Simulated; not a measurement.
# Si3N4 (I-43d): a band-gap study from PBE to G0W0 at the band limit, part 2 of 3

Wanted: the gap of Si3N4 (I-43d) by functionals, hybrids and G0W0, carried to the basis limit, with what remains uncertain.

Density functionals, hybrids, G0W0, plane waves, PAW. Known limits of the many-body steps: not at the basis limit.

So far. Step 5 (HSE06): The gap stands +1.41 eV against PBE. Step 6 (PBE0): The gap stands +2.17 eV against PBE.

In doubt: masses and optical values from hybrid runs of this build are listed as unsure (step 11), which bears on the screening that GW takes from such a start.

## Step 7: DDH-PBE0

Here the share of exact exchange is set once to one over ε∞ of the semilocal ground state, the screening that GW applies at long range.

This step: DFT, dielectric-dependent PBE0 (fraction 1/eps_inf of PBE), plane waves, PAW.

File input.yaml:

```yaml
crystal:
  lattice:
    - [-3.23735, 3.23735, 3.23735]
    - [3.23735, -3.23735, 3.23735]
    - [3.23735, 3.23735, -3.23735]
  atoms:
    - { symbol: Si, position: [0.25, 0.125, 0.875] }
    - { symbol: Si, position: [0.875, 0.25, 0.125] }
    - { symbol: Si, position: [0.75, 0.375, 0.625] }
    - { symbol: Si, position: [0.625, 0.75, 0.375] }
    - { symbol: Si, position: [0.125, 0.875, 0.25] }
    - { symbol: Si, position: [0.375, 0.625, 0.75] }
    - { symbol: "N", position: [0.5628, 0.5628, 0.5628] }
    - { symbol: "N", position: [0.4372, 0.5, 0.0] }
    - { symbol: "N", position: [0.5, 0.0, 0.9372] }
    - { symbol: "N", position: [0.0, 0.4372, 0.5] }
    - { symbol: "N", position: [0.9372, 0.5, 0.0] }
    - { symbol: "N", position: [0.0628, 0.0628, 0.0628] }
    - { symbol: "N", position: [0.0, 0.9372, 0.5] }
    - { symbol: "N", position: [0.5, 0.0, 0.4372] }
  host: atoms
kpoints:
  mp_grid: { grid: [4, 4, 4] }
  band_path:
    path:
      - [0.0, 0.0, 0.0]
      - [0.5, -0.5, 0.5]
      - [0.0, 0.0, 0.5]
      - [0.25, 0.25, 0.25]
      - [0.0, 0.3333333333, 0.3333333333]
      - [0.15, -0.15, 0.15]
      - [0.0, 0.0, 0.2]
    npoints: 1
hamiltonian:
  xc:
    exchange: pbe
    correlation: pbe
    exx: { coeff: inverse_dielectric }
scf:
  occupations: { method: fixed }
  n_extra_bands: 8
output:
  forces: true
  stress: true
  eigenvalues: true
  write_density: true
  write_potential: true
  elf: true
  volumetric_format: npy
```

Launch:

```
dft run input.yaml --threads 3 --pin off --max-ram 64512MiB --backend cuda --events-out ev --progress --plain --runs-dir out --devices 1 --max-vram 24GiB  # rebuilt from the run's record
```

Numbers of over 12 decimals in the logs are rounded to 6 here.

What it wrote:

```text
[...]
the fraction of exact exchange is that of a crystal of Si6N8
GPUs: using 1 of 1 available (devices: 1).
[...]
a weight of exact exchange comes from the crystal, and the text's number only plans the run
Solving k-mesh 4×4×4 for the fraction of exact exchange
[...]
--- Band table (eV; the first three rows and the last of 8) ---
  k-point 0: bands = [... 28 lower, 8.0423, 8.0423, 8.0423, 8.1166, 14.6881, 14.6881, 14.7734, 14.7734, ... 4 higher]
  k-point 1: bands = [... 28 lower, 7.2513, 7.6181, 8.1112, 8.1135, 14.2578, 14.4031, 15.2488, 15.6680, ... 4 higher]
  k-point 2: bands = [... 28 lower, 6.8691, 6.8691, 8.1850, 8.1850, 15.0488, 15.0488, 16.1314, 16.1314, ... 4 higher]
  k-point 7: bands = [... 28 lower, 6.1784, 6.1784, 6.9097, 6.9097, 15.5097, 15.5097, 15.5097, 15.5097, ... 4 higher]
[key lines of the parts left out:]
Free energy (F): -6904.514046 eV
Fermi energy:    8.184985 eV
P = ⅓ Tr σ = -4.2256 GPa (-42.256 kbar)
```

It took 38 s on 1 × NVIDIA H100 80GB HBM3 (shared by 3 runs) with 3 threads of AMD EPYC 7R13 (Zen 3), shared host; peak memory 2.2 GiB; 89 s of CPU time.

Numbers from this step:

```yaml
gap: 5.908 eV
valence_top_at: k = (0.000, 0.333, 0.333)
conduction_bottom_at: k = (0.150, -0.150, 0.150)
least_direct_gap: 6.094 eV
exact_exchange_fraction: 0.2131
```

The gap stands +1.85 eV against PBE; the share of exchange is 0.213, one over an ε∞ of 4.7.

## Step 8: Dielectric tensor

The response to a uniform field gives ε∞, a yardstick for the screening that GW builds on its mesh.

This step: dielectric response by perturbation theory, PBE, plane waves, PAW.

input.yaml: that of step 7 with these lines changed.

```diff
@@ -20,30 +20,8 @@
     - { symbol: "N", position: [0.5, 0.0, 0.4372] }
-  host: atoms
 kpoints:
-  mp_grid: { grid: [4, 4, 4] }
-  band_path:
-    path:
-      - [0.0, 0.0, 0.0]
-      - [0.5, -0.5, 0.5]
-      - [0.0, 0.0, 0.5]
-      - [0.25, 0.25, 0.25]
-      - [0.0, 0.3333333333, 0.3333333333]
-      - [0.15, -0.15, 0.15]
-      - [0.0, 0.0, 0.2]
-    npoints: 1
+  mp_grid: { grid: [6, 6, 6] }
 hamiltonian:
-  xc:
-    exchange: pbe
-    correlation: pbe
-    exx: { coeff: inverse_dielectric }
+  xc: pbe
 scf:
   occupations: { method: fixed }
-  n_extra_bands: 8
-output:
-  forces: true
-  stress: true
-  eigenvalues: true
-  write_density: true
-  write_potential: true
-  elf: true
-  volumetric_format: npy
+dielectric: {}
```

What it wrote:

```text
GPUs: using 1 of 1 available (devices: 1).
[...]
GPU FFT provider: cuFFT
GPU libraries: cuBLAS 13.8.1, cuFFT 12.4.0, cuSOLVER 12.3.2
Crystal: 14 atoms, lattice volume = 135.715 Å³
Basis set: ecut = 420 eV, 2659 PW (Γ), exchange–correlation on 80×80×80 points (8 copies of the dense FFT grid, shifted against one another)
Bands: 46, of which v1, the nominal top of the filled ones, is band 32 counted from 1 (31 counted from 0)
Symmetry: 24 space group operations
k-points: 46 of 216 (irreducible under 4 space group operations, time reversal used)
[...]
GPU buffer pool allocated for 64000 grid points (all kernels)
[...]
SCF iter   1: F=—  HF=-6900.412810 eV  |F-HF|=—  |Δ(HF+E_count)|=         —  Δρ=2.54e-3  dr2=4.29e-3  ethr=1.77e-3  ⟨swp⟩=5.0  Hψ=8767  notcnv=0  defer=537
[...]
SCF iter   7: F=-6900.413676 eV  HF=-6900.413676 eV  |F-HF|=4.09e-11  |Δ(HF+E_count)|=   3.65e-9  Δρ=2.17e-7  dr2=5.29e-11  ethr=1.00e-12  ⟨swp⟩=10.7  Hψ=10860  notcnv=0
SCF 1 converged in 7 iterations: F = -6900.413676 eV  dr2 = 5.29e-11
[...]
the response reads at least the filled bands of the reference SCF and the lowest empty band at each k-point, and that SCF's band table does not vouch for those bands. The notice of the band table in this run's record says why
[...]
DFPT response loops at Γ: preconditioner auto → none (the input reference at scf.mixing.eps_inf says where Resta's filter doesn't serve); β = 0.50; Broyden in place of MSR1
SCF converged after 7 iterations
Free energy (F): -6900.413676 eV
[...]
Internal energy: -6900.413676 eV  (E = F + TS)
E sigma→0 (E₀):  -6900.413676 eV
Fermi energy:    9.335483 eV
[...]
--- Band table (eV; the first three rows and the last of 46) ---
  k-point 0: bands = [... 28 lower, 9.1737, 9.1737, 9.1737, 9.2698, 13.9742, 13.9742, 14.0009, 14.0036, ... 10 higher]
  k-point 1: bands = [... 28 lower, 8.8100, 9.0076, 9.2070, 9.2242, 13.4802, 13.6531, 14.2164, 14.4589, ... 10 higher]
  k-point 2: bands = [... 28 lower, 8.0058, 8.5347, 9.2795, 9.2839, 13.8120, 13.8948, 14.7373, 15.1997, ... 10 higher]
  k-point 45: bands = [... 28 lower, 7.4286, 7.4286, 8.1362, 8.1362, 14.7481, 14.7481, 14.7481, 14.7481, ... 10 higher]
--- Dielectric response (ions clamped): 1 representative field direction + reference, on 46 of 216 k-points (Σ response iterations 8) ---
  k mesh reduced under 4 symmetry operations, with k and −k counted as one. Each operation leaves every solved perturbation unchanged. A smaller set is not considered because the run solves the response to a homogeneous field
  ε∞ (high-frequency dielectric tensor):
        4.691230     0.000000     0.000000
       -0.000000     4.691230     0.000000
       -0.000000     0.000000     4.691230
  Born effective charges Z* (e; rows j = field, columns β = displacement):
    site 0:
         3.54040   -0.00000   -0.00000
        -0.00000    3.35373   -0.00588
         0.00000    0.00588    3.35373
    site 1:
         3.35373   -0.00000    0.00588
        -0.00000    3.54040   -0.00000
[...]
site 2:
[...]
site 3:
[...]
site 4:
[...]
site 5:
[...]
site 6:
[...]
site 7:
[...]
site 8:
[...]
site 9:
[...]
site 10:
[...]
site 11:
[...]
site 12:
[...]
0.37718   -0.43039   -2.56197
    site 13:
        -2.56197    0.43039   -0.37718
         0.37718   -2.56197   -0.43039
        -0.43039   -0.37718   -2.56197
  Z* charge neutrality: 2.077e-5 e pre-enforcement
  k-mesh period / interband length: 33.6 Å / 1.42 Å = 23.75 at k = (0.0000, 0.0000, 0.0000), direct gap 4.704 eV — 14 or more, which is no proof of convergence
```

Run time: 17 s. Hardware: 1 × NVIDIA H100 80GB HBM3 (shared by 3 runs) with 3 threads; peak memory 1.9 GiB.

One over ε∞ averages 0.21, somewhat under the quarter of exact exchange in PBE0.

High-frequency dielectric tensor:

```
4.69 0.00 0.00
0.00 4.69 0.00
0.00 0.00 4.69
```

## Step 9: G0W0, 4×4×4 mesh, 200 empty bands, screening to 75 eV

Now the one-shot GW correction: screening in the RPA, then the self-energy of the levels asked for.

This step: G0W0 on PBE, plane waves, PAW.

input.yaml: that of step 8 with these lines changed.

```diff
@@ -21,3 +21,3 @@
 kpoints:
-  mp_grid: { grid: [6, 6, 6] }
+  mp_grid: { grid: [4, 4, 4] }
 hamiltonian:
@@ -26,2 +26,7 @@
   occupations: { method: fixed }
-dielectric: {}
+gw:
+  n_empty_bands: 200
+  ecut_chi: 75.0
+  qp_bands: [v4, c4]
+  qp_kpoints: band_edges
+  screening: { model: contour_deformation }
```

What it wrote:

```text
GPUs: using 1 of 1 available (devices: 1).
[...]
GPU FFT provider: cuFFT
GPU libraries: cuBLAS 13.8.1, cuFFT 12.4.0, cuSOLVER 12.3.2
Crystal: 14 atoms, lattice volume = 135.715 Å³
Basis set: ecut = 420 eV, 2659 PW (Γ)
Bands: 46, of which v1, the nominal top of the filled ones, is band 32 counted from 1 (31 counted from 0)
Symmetry: 24 space group operations
[...]
k-points: 8 of 64 (time reversal used)
[...]
0    36     14.0036    -8.7910    -4.1621   -14.0050  0.8269    15.0630    15.0556  root
[...]
7    33     14.7482    -6.8128    -4.3880   -12.0995  0.8292    15.6528    15.6468  root
     7    34     14.7482    -6.8128    -4.3880   -12.0995  0.8292    15.6528    15.6468  root
     7    35     14.7482    -6.8128    -4.3880   -12.0995  0.8292    15.6528    15.6468  root
     7    36     14.7482    -6.8128    -4.3880   -12.0995  0.8292    15.6528    15.6468  root
[key lines of the parts left out:]
SCF converged after 6 iterations
Free energy (F): -6900.412682 eV
Fermi energy:    9.319223 eV
```

Wall time 6.5 s (1 × NVIDIA H100 80GB HBM3 (shared by 3 runs) with 3 threads); peak memory 1.3 GiB; 8.9 s of CPU time.

Numbers from this step:

* bands summed: 232
* RPA ε∞ on this mesh (eigenvalues): 4.533, 4.533, 4.533
* plane waves in the screening matrix: 201
* G0W0 gap on the mesh: 5.323 eV
* k of the valence top: 0, 0, -0.5
* k of the conduction bottom: 0.25, 0.25, -0.25
* starting gap on the mesh: 4.126 eV
* least direct G0W0 gap on the computed points: 5.599 eV

The gap on the mesh goes from 4.13 eV to 5.32 eV, a correction of +1.20 eV. Between the two edge states, bare exchange in place of the xc potential would open the gap by 9.02 eV, and correlation takes back 7.83 eV. The start differs from the 4.06 eV found before because this mesh misses an edge.

## Step 10: G0W0, 4×4×4 mesh, 566 empty bands, screening to 150 eV

Another rung: the empty bands reach about as high as the screening cutoff, so the two stay in balance.

input.yaml: that of step 9 with these lines changed.

```diff
@@ -27,4 +27,4 @@
 gw:
-  n_empty_bands: 200
-  ecut_chi: 75.0
+  n_empty_bands: 566
+  ecut_chi: 150.0
   qp_bands: [v4, c4]
```

What it wrote:

```text
GPUs: using 1 of 1 available (devices: 1).
[...]
GPU FFT provider: cuFFT
GPU libraries: cuBLAS 13.8.1, cuFFT 12.4.0, cuSOLVER 12.3.2
Crystal: 14 atoms, lattice volume = 135.715 Å³
Basis set: ecut = 420 eV, 2659 PW (Γ)
Bands: 46, of which v1, the nominal top of the filled ones, is band 32 counted from 1 (31 counted from 0)
Symmetry: 24 space group operations
[...]
k-points: 8 of 64 (time reversal used)
[...]
GPU buffer pool allocated for 64000 grid points (all kernels)
[...]
SCF iter   1: F=—  HF=-6900.411869 eV  |F-HF|=—  |Δ(HF+E_count)|=         —  Δρ=2.55e-3  dr2=4.33e-3  ethr=1.77e-3  ⟨swp⟩=5.0  Hψ=1546  notcnv=0  defer=84
[...]
SCF iter   6: F=-6900.412682 eV  HF=-6900.412682 eV  |F-HF|=2.61e-9  |Δ(HF+E_count)|=   2.85e-8  Δρ=1.79e-6  dr2=3.37e-9  ethr=4.91e-11  ⟨swp⟩=10.6  Hψ=1960  notcnv=0
SCF 1 converged in 6 iterations: F = -6900.412682 eV  dr2 = 3.37e-9
[...]
G₀W₀ screening: q 1/8
[... further progress lines ...]
SCF converged after 6 iterations
Free energy (F): -6900.412682 eV
[...]
Internal energy: -6900.412682 eV  (E = F + TS)
E sigma→0 (E₀):  -6900.412682 eV
Fermi energy:    9.319223 eV
[...]
--- Band table (eV; the first three rows and the last of 8) ---
  k-point 0: bands = [... 28 lower, 9.1737, 9.1737, 9.1737, 9.2698, 13.9743, 13.9743, 14.0008, 14.0036, ... 10 higher]
  k-point 1: bands = [... 28 lower, 8.4330, 8.7801, 9.2423, 9.2515, 13.5418, 13.6986, 14.4509, 14.8507, ... 10 higher]
  k-point 2: bands = [... 28 lower, 8.0605, 8.0605, 9.3192, 9.3192, 14.3113, 14.3113, 15.2699, 15.2699, ... 10 higher]
  k-point 7: bands = [... 28 lower, 7.4286, 7.4286, 8.1362, 8.1362, 14.7482, 14.7482, 14.7482, 14.7482, ... 10 higher]
[...]
0    29      9.1737   -21.7002     3.1861   -17.6385  0.7870     8.2916     8.2981  root
     0    30      9.1737   -21.7002     3.1861   -17.6385  0.7870     8.2916     8.2981  root
     0    31      9.1737   -21.7002     3.1861   -17.6385  0.7870     8.2916     8.2981  root
     0    32      9.2698   -21.7840     3.2696   -17.6235  0.7866     8.3723     8.3789  root
     0    33     13.9743    -6.8365    -4.4267   -11.8935  0.8316    14.6071    14.6045  root
     0    34     13.9743    -6.8365    -4.4267   -11.8935  0.8316    14.6071    14.6045  root
     0    35     14.0008   -11.1161    -4.5060   -16.5096  0.8140    14.8935    14.8883  root
     0    36     14.0036    -8.7910    -4.4319   -14.0050  0.8234    14.7898    14.7858  root
     1    29      8.4330   -21.2945     3.3001   -17.0406  0.7842     7.4708     7.4793  root
     1    30      8.7801   -21.3614     3.2414   -17.1897  0.7869     7.8421     7.8498  root
     1    31      9.2423   -21.7607     3.1921   -17.6979  0.7871     8.3652     8.3715  root
     1    32      9.2515   -21.7912     3.2202   -17.6948  0.7867     8.3688     8.3752  root
     1    33     13.5418    -7.5409    -4.3857   -12.5815  0.8310    14.1995    14.1968  root
     1    34     13.6986    -7.1416    -4.3749   -12.1419  0.8318    14.3263    14.3239  root
     1    35     14.4509    -8.4740    -4.5687   -13.8396  0.8235    15.2521    15.2478  root
     1    36     14.8507    -8.6783    -4.6062   -14.1195  0.8197    15.6907    15.6857  root
     2    29      8.0605   -21.2233     3.3057   -16.9358  0.7857     7.0695     7.0787  root
     2    30      8.0605   -21.2233     3.3057   -16.9358  0.7857     7.0695     7.0787  root
     2    31      9.3192   -21.8790     3.2171   -17.7947  0.7869     8.4458     8.4521  root
     2    32      9.3192   -21.8790     3.2171   -17.7947  0.7869     8.4458     8.4521  root
     2    33     14.3113    -7.3177    -4.4728   -12.4598  0.8270    14.9837    14.9806  root
     2    34     14.3113    -7.3177    -4.4728   -12.4598  0.8270    14.9837    14.9806  root
     2    35     15.2699    -9.0793    -4.7569   -14.7197  0.8168    16.1593    16.1535  root
     2    36     15.2699    -9.0793    -4.7569   -14.7197  0.8168    16.1593    16.1535  root
[...]
7    29      7.4286   -21.0560     3.5059   -16.5068  0.7804     6.3734     6.3853  root
     7    30      7.4286   -21.0560     3.5059   -16.5068  0.7804     6.3734     6.3853  root
     7    31      8.1362   -21.2054     3.4630   -16.7329  0.7814     7.1164     7.1267  root
     7    32      8.1362   -21.2054     3.4630   -16.7329  0.7814     7.1164     7.1267  root
     7    33     14.7482    -6.8128    -4.6263   -12.0995  0.8274    15.4116    15.4085  root
     7    34     14.7482    -6.8128    -4.6263   -12.0995  0.8274    15.4116    15.4085  root
     7    35     14.7482    -6.8128    -4.6263   -12.0995  0.8274    15.4116    15.4085  root
     7    36     14.7482    -6.8128    -4.6263   -12.0995  0.8274    15.4116    15.4085  root
```

The job ended after 23 s (1 × NVIDIA H100 80GB HBM3 (shared by 3 runs) with 3 threads; peak memory 2.3 GiB; 45 s of CPU time).

Numbers from this step:

```
bands summed                                 : 598
RPA ε∞ on this mesh (eigenvalues)            : 4.435, 4.435, 4.435
plane waves in the screening matrix          : 555
q-points in the mesh                         : 64
G0W0 gap on the mesh                         : 5.573 eV
k of the valence top                         : 0, 0, -0.5
k of the conduction bottom                   : 0.25, 0.25, -0.25
starting gap on the mesh                     : 4.126 eV
Z at the valence top                         : 0.7869
Z at the conduction bottom                   : 0.8349
least direct G0W0 gap on the computed points : 5.822 eV
```

Against the run with 4×4×4 mesh, 200 empty bands, screening to 75 eV, the gap moves by +0.25 eV.

Limits: finite bands, cutoff and mesh. v1 is the top filled band, c1 the lowest empty one. The levels before and after the correction (eV, zero at the valence-band top of each column):

```csv
,conduction bottom,valence top
Kohn-Sham,4.13,0.00
G0W0,5.57,0.00
```

```csv
,level,occupation,energy (eV)
Kohn-Sham,(0 0 -0.5) v3,2,-1.259
Kohn-Sham,(0 0 -0.5) v2-v1,2,0.000
Kohn-Sham,(0 0 -0.5) c1-c2,0,4.992
Kohn-Sham,(0 0 -0.5) c3,0,5.951
Kohn-Sham,(0.25 0.25 -0.25) v3,2,-0.818
Kohn-Sham,(0.25 0.25 -0.25) v2-v1,2,-0.401
Kohn-Sham,(0.25 0.25 -0.25) c1,0,4.126
Kohn-Sham,(0.25 0.25 -0.25) c2,0,4.367
Kohn-Sham,(0.25 0.25 -0.25) c3,0,5.717
G0W0,(0 0 -0.5) v3,2,-1.373
G0W0,(0 0 -0.5) v2-v1,2,0.000
G0W0,(0 0 -0.5) c1-c2,0,6.529
G0W0,(0 0 -0.5) c3,0,7.701
G0W0,(0.25 0.25 -0.25) v3,2,-0.919
G0W0,(0.25 0.25 -0.25) v2-v1,2,-0.440
G0W0,(0.25 0.25 -0.25) c1,0,5.573
G0W0,(0.25 0.25 -0.25) c2,0,5.893
G0W0,(0.25 0.25 -0.25) c3,0,7.401
```

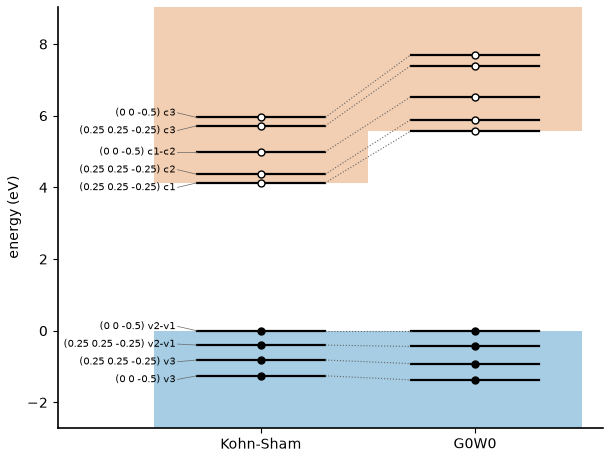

Levels before and after the correction. Shaded: valence and conduction bands. Filled marks are occupied levels, open marks empty ones.

How the two edges are built up, in eV (the quasiparticle level is the starting level plus Σx plus Σc less Vxc):

```csv
run,edge,start,Σx,Σc,Vxc,Z,QP
232 bands,valence top,9.32,-21.88,3.69,-17.79,0.79,8.92
232 bands,conduction bottom,13.45,-6.72,-4.14,-11.66,0.84,14.24
598 bands,valence top,9.32,-21.88,3.22,-17.79,0.79,8.45
598 bands,conduction bottom,13.45,-6.72,-4.36,-11.66,0.83,14.03
```

## Step 11: G0W0@HSE06, 4×4×4 mesh, 566 empty bands, screening to 150 eV

One-shot GW remembers its start. Another functional's orbitals and levels show by how much.

This step: G0W0 on HSE06, plane waves, PAW.

input.yaml: that of step 10 with these lines changed.

```diff
@@ -23,3 +23,3 @@
 hamiltonian:
-  xc: pbe
+  xc: hse06
 scf:
```

What it wrote:

```text
GPUs: using 1 of 1 available (devices: 1).
[...]
GPU FFT provider: cuFFT
GPU libraries: cuBLAS 13.8.1, cuFFT 12.4.0, cuSOLVER 12.3.2
Crystal: 14 atoms, lattice volume = 135.715 Å³
Basis set: ecut = 420 eV, 2659 PW (Γ)
Bands: 46, of which v1, the nominal top of the filled ones, is band 32 counted from 1 (31 counted from 0)
Symmetry: 24 space group operations
[...]
k-points: 8 of 64 (time reversal used)
[...]
0    35     14.5379    -8.4226    -4.2291   -13.1660  0.8459    15.0536    15.0523  root
     0    36     14.5379    -8.4226    -4.2291   -13.1660  0.8459    15.0536    15.0523  root
[...]
7    33     15.2720    -6.5546    -4.3846   -11.3483  0.8492    15.6820    15.6811  root
     7    34     15.2720    -6.5546    -4.3846   -11.3483  0.8492    15.6820    15.6811  root
     7    35     15.2720    -6.5546    -4.3846   -11.3483  0.8492    15.6820    15.6811  root
     7    36     15.2720    -6.5546    -4.3846   -11.3483  0.8492    15.6820    15.6811  root
[key lines of the parts left out:]
Free energy (F): -6903.641346 eV
Fermi energy:    8.379488 eV
```

It took 65 s on 1 × NVIDIA H100 80GB HBM3 (shared by 3 runs) with 3 threads; peak memory 2.3 GiB; 91 s of CPU time.

This step gave:

| Quantity | Value |
| --- | --- |
| bands summed | 598 |
| RPA ε∞ on this mesh (eigenvalues) | 3.759, 3.759, 3.759 |
| plane waves in the screening matrix | 555 |
| G0W0 gap on the mesh | 6.176 eV |
| k of the valence top | 0, 0, -0.5 |
| k of the conduction bottom | 0.25, 0.25, -0.25 |
| starting gap on the mesh | 5.508 eV |
| least direct G0W0 gap on the computed points | 6.426 eV |

Against the run with 4×4×4 mesh, 566 empty bands, screening to 150 eV on PBE, the gap moves by +0.60 eV, while the start moved by +1.38 eV.

(Continued in part 3 of 3.)

[Paths, hosts, dates, memory and timing lines, banners, echoed tables and standing remarks are left out of the program output.]

[Logs are printed without paths, hosts, clocks, repeated set-up lines and the standing remarks that a program may print on its own settings, such as how far it seeks lower states.]

[Runs of the session that timed out or met a known fault of the program may be left out.]

[Cells called generated may have been cut or substituted from an entry of the Crystallography Open Database or the Materials Project.]

[Hosts, paths, dates, database ids (printed as entryN), source tags and the programs' standing remarks are cut or masked in the printed files.]
